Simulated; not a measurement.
# Phonons of KI

KI (space group Fm3̄m, No. 225); a = 7.182 Å. The plot shows phonons computed with PBE by linear response on a 4 × 4 × 4 mesh of wavevectors, at the computed lattice constants.

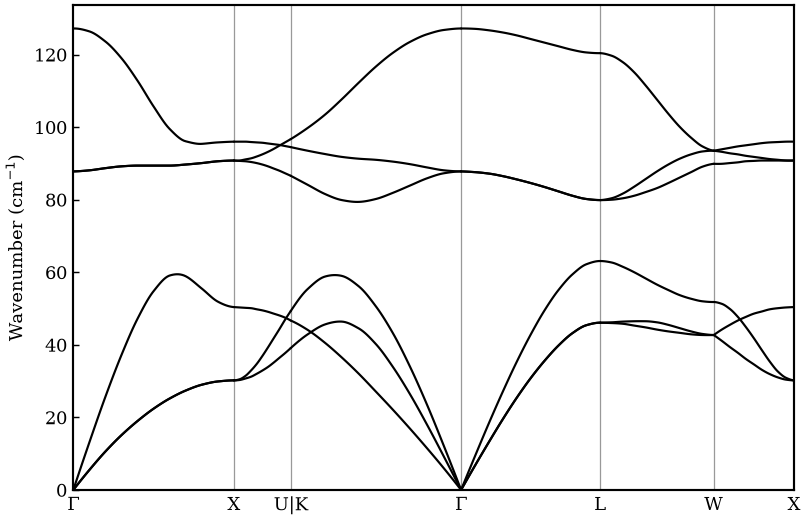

Six branches are drawn, three for each of the two atoms of the primitive cell. Between 63.1 and 79.4 cm⁻¹ there are no modes; this gap parts the acoustic from the optical branches on these lines. The slopes of the acoustic branches next to Γ give speeds of sound towards X of 1.2 km/s for the two transverse waves and 2.8 km/s for the longitudinal one. Along Γ–X, for example, the two lowest branches coincide: they are the transverse acoustic pair, which reaches 30.2 cm⁻¹ at X. The LO–TO splitting is included. It puts the highest mode at Γ, approached from X, at 127 cm⁻¹; without it all modes there would lie at 87.8 cm⁻¹ or below.

Cost of the run (DFPT phonons, PBE, KI, 2 atoms, k-mesh 8×8×8, cutoff 420 eV, q-mesh 4×4×4): 5 min of wall time on 4 threads of Arm Neoverse N1, shared host.
